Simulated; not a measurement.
# LiBr (Fm-3m): phonons and vibrational spectra

Task: relax LiBr (Fm-3m), then find its harmonic phonons.

Method: DFT LDA, scalar-relativistic, plane waves, PAW.

### Step 1. The structure

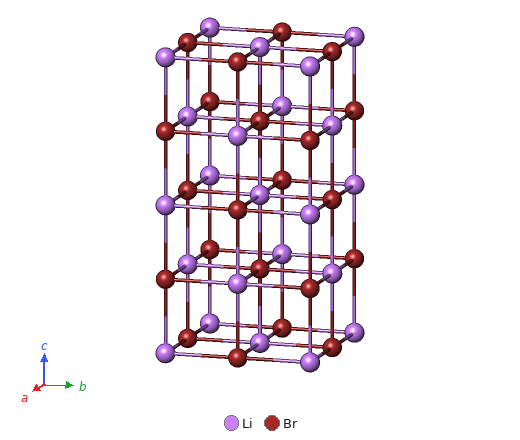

Start, viewed slightly off an axis; lithium purple, bromine red. 1×1×2 cells are drawn. This picture shows the conventional cell, with its axes. Some periodic images of atoms are drawn too.

As a file:

```cif
data_structure
_symmetry_space_group_name_H-M 'P 1'
_symmetry_Int_Tables_number 1
_cell_length_a 3.8900
_cell_length_b 3.8900
_cell_length_c 3.8900
_cell_angle_alpha 60.000
_cell_angle_beta 60.000
_cell_angle_gamma 60.000
_cell_volume 41.62
loop_
_atom_site_label
_atom_site_type_symbol
_atom_site_fract_x
_atom_site_fract_y
_atom_site_fract_z
_atom_site_occupancy
Li1 Li 0.00000 0.00000 0.00000 1
Br2 Br 0.50000 0.50000 0.50000 1
```

### Step 2. Bringing the structure to rest, k-mesh 6×6×6

The cell and atoms are relaxed, since residual forces and stress would shift the frequencies.

input.yaml

```yaml
crystal:
  lattice:
    - [0.0, 2.75065, 2.75065]
    - [2.75065, 0.0, 2.75065]
    - [2.75065, 2.75065, 0.0]
  atoms:
    - { symbol: Li, position: [0.0, 0.0, 0.0] }
    - { symbol: Br, position: [0.5, 0.5, 0.5] }
kpoints:
  mp_grid: { grid: [6, 6, 6] }
hamiltonian:
  xc: lda
scf:
  occupations: { method: gaussian, width: 0.02 }
output:
  forces: true
  stress: true
  eigenvalues: true
relax:
  adjacent_minimum: "off"
  f_tol: 0.005
  max_steps: 80
  cell: { stress_tol: 0.05 }
```

Run with:

```
$ dft run input.yaml --threads 4 --pin off --max-ram 7168MiB --backend cpu --events-out ev --progress --plain --runs-dir out
```

Numbers of over 12 decimals in the logs are rounded to 6 here.

What it wrote:

```text
Engine: dft, x86_64-unknown-linux-gnu
Pseudopotentials: kind: paw
Pseudopotential: Li, paw, valence charge 3, recommended cutoff 420 eV (normal), Li.paw
Pseudopotential: Br, paw, valence charge 7, recommended cutoff 420 eV (normal), Br.paw
Functional definition: SPW92
  exchange = slater_x
  correlation = pw_c
Crystal: 2 atoms, lattice volume = 41.623 Å³
Basis set: ecut = 420 eV, 869 PW (Γ)
Bands: 9, of which v1, the nominal top of the filled ones, is band 5 counted from 1 (4 counted from 0)
Symmetry: 48 space group operations
Space group: Fm-3m (ITA 225), of the structure as read, at distance tolerance 3.5e-5 Å
k-points: 16 of 216
Non-local potential: Li, projectors of the file, l = 0: 3, l = 1: 2, l = 2: 1
Non-local potential: Br, projectors of the file, l = 0: 2, l = 1: 2, l = 2: 2
PAW form: soft (Blöchl's): semilocal exchange-correlation on the pseudo side does not see the compensation charge
PAW frozen core: Br, regenerated for the run's functional, and the local potential with it (the file was generated under x = pbe(κ = 0.804, μ = 0.219515), c = pbe(β = 0.066725))
PAW one-centre angular grid: Li, 110 points (default); XC on 64 Gauss nodes
PAW one-centre angular grid: Br, 110 points (default); XC on 64 Gauss nodes
Initial density: superposition of atomic densities (neutral atoms: chi_scale 0, normalization atom), corrected by the library's trained network
Initial wavefunctions: pseudopotential atomic-orbital guess
Functional: x = slater, c = lda
SCF iter   1: F=—  HF=-2898.640834 eV  |F-HF|=—  |Δ(HF+E_count)|=         —  Δρ=4.78e-3  dr2=4.46e-3  ethr=1.77e-3  ⟨swp⟩=5.1  Hψ=1047  notcnv=0
preconditioner: auto → none  [insulator: Δε(μ)=4.641 eV  Ē_g=12.750 eV  σ=0.020 eV  W_gap=1.00  n_scr=8 (ndim 8)  ℏωp=16.3 eV  f_vac=0.000  D(μ)=0.00/eV (n_scr^D=0)  ε∞_Penn≈2.6]
SCF iter   2: F=—  HF=-2898.636753 eV  |F-HF|=—  |Δ(HF+E_count)|=   4.08e-3  Δρ=2.17e-3  dr2=9.51e-4  ethr=4.46e-5  ⟨swp⟩=2.0  Hψ=408  notcnv=0
SCF iter   3: F=—  HF=-2898.635940 eV  |F-HF|=—  |Δ(HF+E_count)|=   8.13e-4  Δρ=1.33e-4  dr2=4.52e-6  ethr=9.51e-6  ⟨swp⟩=2.0  Hψ=269  notcnv=0
SCF iter   4: F=—  HF=-2898.635937 eV  |F-HF|=—  |Δ(HF+E_count)|=   2.85e-6  Δρ=2.04e-5  dr2=1.52e-7  ethr=4.52e-8  ⟨swp⟩=1.9  Hψ=195  notcnv=0
iter 5 did not close the SCF: its close was put off for the readings that it lacked (scf_convergence_deferred on its scf_iter line)
SCF iter   5: F=-2898.635937 eV  HF=-2898.635937 eV  |F-HF|=4.62e-9  |Δ(HF+E_count)|=   4.51e-8  Δρ=4.17e-6  dr2=7.45e-9  ethr=1.52e-9  ⟨swp⟩=2.1  Hψ=200  notcnv=0
SCF iter   6: F=-2898.635937 eV  HF=-2898.635937 eV  |F-HF|=5.46e-12  |Δ(HF+E_count)|=   2.08e-9  Δρ=1.22e-6  dr2=1.67e-10  ethr=7.45e-11  ⟨swp⟩=2.0  Hψ=473  notcnv=0
SCF 1 converged in 6 iterations: F = -2898.635937 eV  dr2 = 1.67e-10
  greatest PAW one-centre occupation: 1.000 electrons in one spin orbital (limit 2), on the Li atom at site 0 (counted from 0), in its partial waves of l = 0
relax step   1: F+E_penalty+E_count = -2898.63593667 eV  Δ(F+E_penalty+E_count) = +0.000e0 eV  max|allowed force component| = 2.028e-29 eV/Å  Δτ_max = 0.0000 Å  P = -2.787 GPa  Ω = 41.623 Å³  (6 SCF iters, dr2 threshold 1.00e-7 eV, accepted)
Crystal: 2 atoms, lattice volume = 37.387 Å³
Basis set: ecut = 420 eV, 725 PW (Γ)
Initial density: handed on by an earlier stage of this run
Initial wavefunctions: those handed on with the density
iter 1 solved again at ethr=2.37e-5 eV; its pass at ethr=3.10e-3 eV (dr2=2.37e-3 eV) is discarded
SCF iter   1: F=—  HF=-2898.677639 eV  |F-HF|=—  |Δ(HF+E_count)|=         —  Δρ=2.03e-3  dr2=2.40e-3  ethr=2.37e-5  ⟨swp⟩=2.1  Hψ=1450  notcnv=0
preconditioner: auto → none  [insulator: Δε(μ)=5.131 eV  Ē_g=13.267 eV  σ=0.020 eV  W_gap=1.00  n_scr=8 (ndim 8)  ℏωp=17.2 eV  f_vac=0.000  D(μ)=0.00/eV (n_scr^D=0)  ε∞_Penn≈2.7]
SCF iter   2: F=—  HF=-2898.676750 eV  |F-HF|=—  |Δ(HF+E_count)|=   8.89e-4  Δρ=9.80e-4  dr2=4.60e-4  ethr=2.37e-5  ⟨swp⟩=2.4  Hψ=230  notcnv=0
SCF iter   3: F=—  HF=-2898.676589 eV  |F-HF|=—  |Δ(HF+E_count)|=   1.61e-4  Δρ=1.66e-4  dr2=1.57e-5  ethr=4.60e-6  ⟨swp⟩=2.9  Hψ=219  notcnv=0
SCF iter   4: F=—  HF=-2898.676581 eV  |F-HF|=—  |Δ(HF+E_count)|=   7.74e-6  Δρ=2.70e-5  dr2=1.13e-7  ethr=2.00e-9  ⟨swp⟩=5.6  Hψ=921  notcnv=0
SCF iter   5: F=-2898.676581 eV  HF=-2898.676581 eV  |F-HF|=4.56e-10  |Δ(HF+E_count)|=   2.61e-8  Δρ=2.91e-6  dr2=1.62e-9  ethr=1.13e-9  ⟨swp⟩=2.9  Hψ=487  notcnv=0
SCF 2 converged in 5 iterations: F = -2898.676581 eV  dr2 = 1.62e-9
relax step   2: F+E_penalty+E_count = -2898.67658091 eV  Δ(F+E_penalty+E_count) = -4.064e-2 eV  max|allowed force component| = 2.420e-30 eV/Å  Δτ_max = 0.0000 Å  P = +0.051 GPa  Ω = 37.387 Å³  energy of the carried Pulay correction = +6.261e-4 eV  (5 SCF iters, dr2 threshold 2.00e-7 eV, accepted)
Crystal: 2 atoms, lattice volume = 37.455 Å³
iter 1 solved again at ethr=7.21e-9 eV; its pass at ethr=3.10e-3 eV (dr2=7.21e-7 eV) is discarded
SCF iter   1: F=—  HF=-2898.676579 eV  |F-HF|=—  |Δ(HF+E_count)|=         —  Δρ=3.50e-5  dr2=6.79e-7  ethr=7.21e-9  ⟨swp⟩=3.2  Hψ=1298  notcnv=0
preconditioner: auto → none  [insulator: Δε(μ)=5.146 eV  Ē_g=13.280 eV  σ=0.020 eV  W_gap=1.00  n_scr=8 (ndim 8)  ℏωp=17.2 eV  f_vac=0.000  D(μ)=0.00/eV (n_scr^D=0)  ε∞_Penn≈2.7]
SCF iter   2: F=—  HF=-2898.676579 eV  |F-HF|=—  |Δ(HF+E_count)|=   2.54e-7  Δρ=1.69e-5  dr2=1.38e-7  ethr=6.79e-9  ⟨swp⟩=1.0  Hψ=144  notcnv=0
SCF iter   3: F=-2898.676579 eV  HF=-2898.676579 eV  |F-HF|=2.21e-9  |Δ(HF+E_count)|=   4.93e-8  Δρ=2.35e-6  dr2=2.84e-9  ethr=6.40e-11  ⟨swp⟩=4.0  Hψ=600  notcnv=0
SCF 3 converged in 3 iterations: F = -2898.676579 eV  dr2 = 2.84e-9
relax step   3: F+E_penalty+E_count = -2898.67657891 eV  Δ(F+E_penalty+E_count) = +2.000e-6 eV  max|allowed force component| = 2.368e-30 eV/Å  Δτ_max = 0.0000 Å  P = -0.010 GPa  Ω = 37.455 Å³  energy of the carried Pulay correction = +6.155e-4 eV  (3 SCF iters, dr2 threshold 6.40e-9 eV, accepted)
Initial wavefunctions: pseudopotential atomic-orbital guess (no wavefunctions were taken with the density)
iter 1 solved again at ethr=1.55e-8 eV; its pass at ethr=3.10e-3 eV (dr2=1.55e-6 eV) is discarded
SCF iter   1: F=—  HF=-2898.675944 eV  |F-HF|=—  |Δ(HF+E_count)|=         —  Δρ=9.51e-5  dr2=4.78e-7  ethr=1.55e-8  ⟨swp⟩=4.2  Hψ=1577  notcnv=0
SCF iter   2: F=—  HF=-2898.675944 eV  |F-HF|=—  |Δ(HF+E_count)|=   2.08e-7  Δρ=4.86e-5  dr2=1.17e-7  ethr=4.78e-9  ⟨swp⟩=1.0  Hψ=144  notcnv=0
SCF iter   3: F=—  HF=-2898.675944 eV  |F-HF|=—  |Δ(HF+E_count)|=   8.48e-8  Δρ=3.48e-6  dr2=5.80e-9  ethr=1.17e-9  ⟨swp⟩=1.8  Hψ=180  notcnv=0
SCF iter   4: F=—  HF=-2898.675944 eV  |F-HF|=—  |Δ(HF+E_count)|=   1.95e-9  Δρ=6.04e-7  dr2=2.78e-11  ethr=5.80e-11  ⟨swp⟩=2.0  Hψ=203  notcnv=0
SCF iter   5: F=-2898.675944 eV  HF=-2898.675944 eV  |F-HF|=0.00e0  |Δ(HF+E_count)|=  6.37e-12  Δρ=9.05e-8  dr2=6.97e-13  ethr=1.00e-12  ⟨swp⟩=6.6  Hψ=677  notcnv=0
SCF 4 converged in 5 iterations: F = -2898.675944 eV  dr2 = 6.97e-13
relax step   4: F+E_penalty+E_count = -2898.67594383 eV  Δ(F+E_penalty+E_count) = +6.351e-4 eV  max|allowed force component| = 3.184e-30 eV/Å  Δτ_max = 0.0000 Å  P = -0.008 GPa  Ω = 37.455 Å³  stress off target by 8.46e-3 GPa  SCF on the basis re-selected at this cell (its energy is not comparable with the rows above)  (5 SCF iters)
basis re-selected at this cell: Δ(F+E_penalty+E_count) = +6.351e-4 eV, ΔP = +0.002 GPa vs the last step (what re-selecting the basis moved, of the pressure what is left beyond the Pulay correction that the steps carried, after the strain that the cell walked since its last selection, with what the two solves' SCF thresholds leave and, on support functions, any second-order correction that the steps lacked; it is no m [...]
SCF converged after 5 iterations
Free energy (F): -2898.675944 eV
Harris-Foulkes:  -2898.675944 eV  (|F-HF|=0.00e0)
Internal energy: -2898.675944 eV  (E = F + TS)
E sigma→0 (E₀):  -2898.675944 eV
Fermi energy:    5.339868 eV
--- Per-component energies (eV) ---
  E_band       = -94.756764
  E_kinetic    = 157.227706
  E_local      = -293.446332  (includes V_loc(G=0)·N_el)
  E_nonlocal   = 38.984530
  E_hartree    = 73.210945
  E_xc         = -273.155462
  E_vxc        = -120.344679  (∫ρ·V_xc dr)
  E_paw        = -2179.176894  (= ΣΔE_a)
  E_vpaw       = -23.599899  (= ΣTr[D̂ρ^β])
  E_aug_tail   = 0.000021  (compensation charges beyond the density's cutoff)
  E_ewald      = -422.526971
  E_core_change = 0.206511  (= ΣΔE_core)
  E_smearing   = -0.000000  (= −TS)
  E_closure    = 0.000000  (closes the sum)
  Σ components = -2898.675944   (vs F -2898.675944, Δ=0.00e0)
--- Forces (eV/Å), atoms counted from 1 ---
  atom   1  Li    -0.00000000     0.00000000    -0.00000000
  atom   2  Br     0.00000000     0.00000000     0.00000000
  max |Σ_I F_I| component: 6.25e-30 eV/Å
--- Stress (GPa, compression-positive) ---
       -0.008459      -0.000000      -0.000000
       -0.000000      -0.008459       0.000000
       -0.000000       0.000000      -0.008459
  P = ⅓ Tr σ = -0.0085 GPa (-0.085 kbar)
--- Band table (eV; the first three rows and the last of 16) ---
  k-point 0: bands = ["-40.4226", "-11.1195", "2.7667", "2.7667", "2.7667", "7.9130", "13.2279", "13.2279", "13.2279"]
  k-point 1: bands = ["-40.4221", "-10.9810", "1.6515", "2.6799", "2.6799", "8.6769", "12.3605", "12.6944", "12.6944"]
  k-point 2: bands = ["-40.4210", "-10.6772", "0.0381", "2.5237", "2.5237", "8.5056", "11.2156", "11.2156", "13.8327"]
  k-point 15: bands = ["-40.4198", "-10.2539", "-0.2992", "0.7028", "1.3927", "9.9642", "10.9589", "12.7215", "13.6883"]
--- Relaxed structure (3 steps of the walk, 3 accepted, 1 SCFs on fresh bases) ---
  F+E_penalty+E_count = -2898.67594383 eV   max|allowed force component| = 3.184e-30 eV/Å   (the final SCF, on the basis selected at the relaxed cell)
  cell:  # Å, volume = 37.4554 Å³
    - [0, 2.655592, 2.655592]
    - [2.655592, 0, 2.655592]
    - [2.655592, 2.655592, 0]
  atoms:
    - { symbol: Li, position: [0, 0, 0] }
    - { symbol: Br, position: [0.5, 0.5, 0.5] }
```

The job ended after 2.3 s (4 threads of AMD EPYC 7R43, shared host; peak memory 0.33 GiB; 3.6 s of CPU time).

Relaxation path:

| step | energy less that of the first step (eV) | largest force component (eV/Å) | pressure (GPa) | volume (Å³) |
| --- | --- | --- | --- | --- |
| 1 | 0.0000 | 0.0000 | -2.79 | 41.62 |
| 2 | -0.0406 | 0.0000 | 0.05 | 37.39 |
| 3 | -0.0406 | 0.0000 | -0.01 | 37.46 |
| 4* | -0.0400 | 0.0000 | -0.01 | 37.46 |

Relaxation steps marked * repeat the geometry before them on a plane-wave basis chosen anew for their cell, so energy and pressure can jump there.

The run keeps the 48 symmetry operations that it works with, so distortions that break them were not tested.

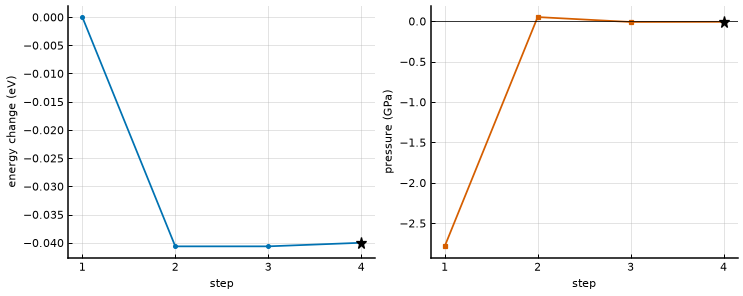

Energy and pressure along the relaxation. Stars mark steps on a basis chosen anew.

```csv
"conventional cell, symmetrised",before,after,change
a (Å),5.501,5.311,-3.5 %
b (Å),5.501,5.311,-3.5 %
c (Å),5.501,5.311,-3.5 %
volume (Å³/atom),20.81,18.73,-10.0 %
```

Final coordinates:

```xyz
2
Lattice="0.0000 2.6556 2.6556 2.6556 0.0000 2.6556 2.6556 2.6556 0.0000" Properties=species:S:1:pos:R:3 pbc="T T T"
Li    0.0000    0.0000    0.0000
Br    2.6556    2.6556    2.6556
```

This step gave:

```yaml
pressure: -0.008459 GPa
gap_on_the_k_mesh: 5.146 eV
volume_per_atom: 18.73 Å³
direct_gap_on_mesh: 5.146 eV
```

In this step the volume went from 20.81 to 18.73 Å³/atom.

### Step 3. Relaxation, k-mesh 8×8×8

The relaxation is repeated from its end, on the mesh and smearing that suit the cell and gap now reached.

input.yaml, the sections that differ from step 2:

```yaml
crystal:
  lattice:
    - [0.0, 2.6555918701, 2.6555918701]
    - [2.6555918701, 0.0, 2.6555918701]
    - [2.6555918701, 2.6555918701, 0.0]
  atoms:
    - { symbol: Li, position: [0.0, 0.0, 0.0] }
    - { symbol: Br, position: [0.5, 0.5, 0.5] }
kpoints:
  mp_grid: { grid: [8, 8, 8] }
# hamiltonian, scf, output, relax: as in step 2
```

What it wrote:

```text
[...]
Crystal: 2 atoms, lattice volume = 37.455 Å³
Basis set: ecut = 420 eV, 725 PW (Γ)
Bands: 9, of which v1, the nominal top of the filled ones, is band 5 counted from 1 (4 counted from 0)
Symmetry: 48 space group operations
[...]
k-points: 29 of 512
[...]
P = ⅓ Tr σ = -0.0204 GPa (-0.204 kbar)
--- Band table (eV; the first three rows and the last of 29) ---
[...]
--- Relaxed structure (1 steps of the walk, 1 accepted, 1 SCFs on fresh bases) ---
[...]
cell:  # Å, volume = 37.4554 Å³
    - [0.0, 2.6555918701, 2.6555918701]
    - [2.6555918701, 0.0, 2.6555918701]
    - [2.6555918701, 2.6555918701, 0.0]
  atoms:
    - { symbol: Li, position: [0.0, 0.0, 0.0] }
    - { symbol: Br, position: [0.5, 0.5, 0.5] }
[key lines of the parts left out:]
SCF converged after 3 iterations
Free energy (F): -2898.676550 eV
Fermi energy:    5.339419 eV
```

Elapsed: 1.4 s, on 4 threads; peak memory 0.34 GiB; 2.6 s of CPU time.

Little changed from the start: no atom moved by 0.005 Å and no cell edge by 0.1 %.

This step gave:

```yaml
pressure: -0.02038 GPa
gap_on_the_k_mesh: 5.147 eV
direct_gap_on_mesh: 5.147 eV
```

In this step the volume went from 18.73 to 18.73 Å³/atom.

### Step 4. Tight relaxation

Phonons need a cell at rest on their own settings, so the relaxation is repeated with tight tolerances on forces and stress, using the mesh and the filling of the phonon run that follows.

input.yaml, the sections that differ from step 3:

```yaml
scf:
  occupations: { method: fixed }
output:
  forces: true
  stress: true
  eigenvalues: true
  write_density: true
  write_potential: true
  elf: true
  volumetric_format: npy
relax:
  adjacent_minimum: "off"
  f_tol: 0.001
  max_steps: 60
  cell: { stress_tol: 0.01 }
# crystal, kpoints, hamiltonian: as in step 3
```

What it wrote:

```text
[...]
Crystal: 2 atoms, lattice volume = 37.455 Å³
Basis set: ecut = 420 eV, 725 PW (Γ)
Bands: 9, of which v1, the nominal top of the filled ones, is band 5 counted from 1 (4 counted from 0)
Symmetry: 48 space group operations
[...]
k-points: 29 of 512
[...]
-0.000000      -0.000000      -0.001123
  P = ⅓ Tr σ = -0.0011 GPa (-0.011 kbar)
--- Band table (eV; the first three rows and the last of 29) ---
[...]
--- Relaxed structure (2 steps of the walk, 2 accepted, 1 SCFs on fresh bases) ---
[...]
cell:  # Å, volume = 37.4337 Å³
    - [0, 2.655079, 2.655079]
    - [2.655079, 0, 2.655079]
    - [2.655079, 2.655079, 0]
  atoms:
    - { symbol: Li, position: [0, 0, 0] }
    - { symbol: Br, position: [0.5, 0.5, 0.5] }
[key lines of the parts left out:]
SCF converged after 5 iterations
Free energy (F): -2898.676553 eV
Fermi energy:    2.771752 eV
```

Wall time 2 s (4 threads); peak memory 0.33 GiB.

Little changed from the start: no atom moved by 0.005 Å and no cell edge by 0.1 %.

Numbers from this step:

| Quantity | Value |
| --- | --- |
| pressure | -0.001123 GPa |
| gap on the k-mesh | 5.150 eV |
| volume per atom | 18.72 Å³ |
| direct gap on mesh | 5.150 eV |

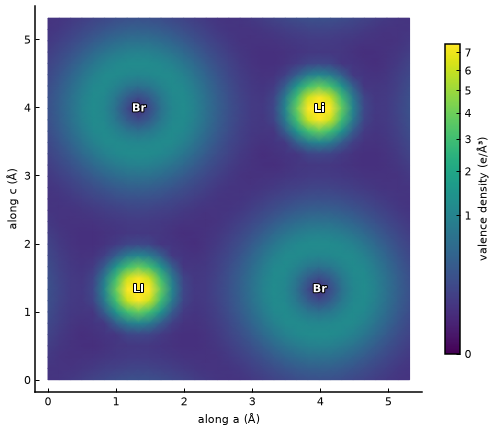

Valence density in the ac plane of the conventional cell at fractional y = 0.000, with atoms of Li and Br within 0.2 Å of it. It is the smooth field of the valence electrons, not physical close to the nuclei. The map starts off the cell's origin, so that atoms lie inside it. The colour scale is stretched toward low values.

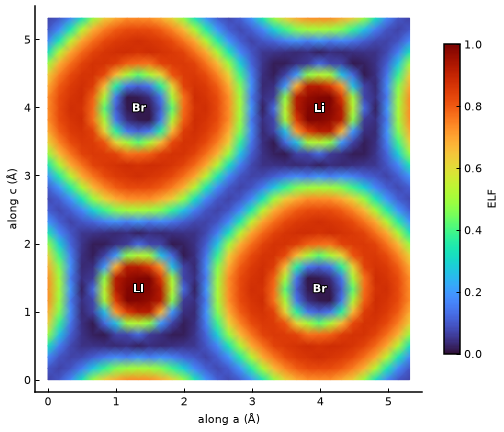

ELF in the ac plane of the conventional cell at fractional y = 0.000, with atoms of Li and Br within 0.2 Å of it. It is the smooth field of the valence electrons, not physical close to the nuclei. The map starts off the cell's origin, so that atoms lie inside it.

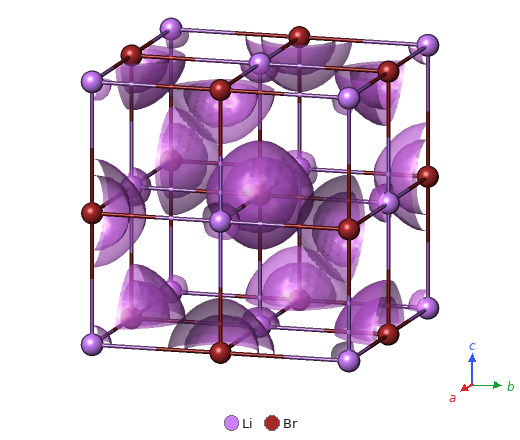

Surface of ELF = 0.85.

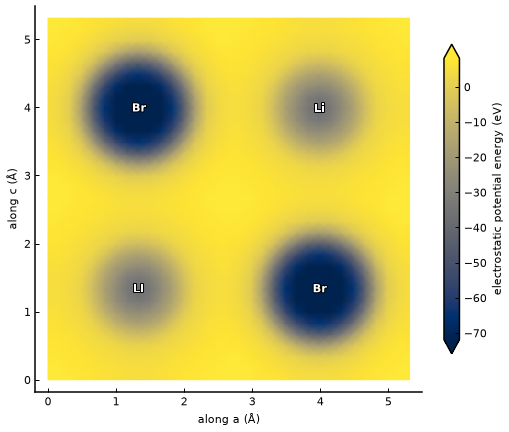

Electrostatic potential energy in the ac plane of the conventional cell at fractional y = 0.000, with atoms of Li and Br within 0.2 Å of it. With pseudopotentials it is smooth inside the atoms' cores, unlike the true potential. The map starts off the cell's origin, so that atoms lie inside it.

The forces vanish by symmetry and the pressure is -0.001 GPa, within the tolerances set. The cell now holds 18.72 Å³/atom.

(Part 1 of 3 ends here.)

[Logs are printed without paths, hosts, clocks, repeated set-up lines and the standing remarks that a program may print on its own settings, such as how far it seeks lower states.]

[Hosts, paths, dates, database ids (printed as entryN), source tags and the programs' standing remarks are cut or masked in the printed files.]
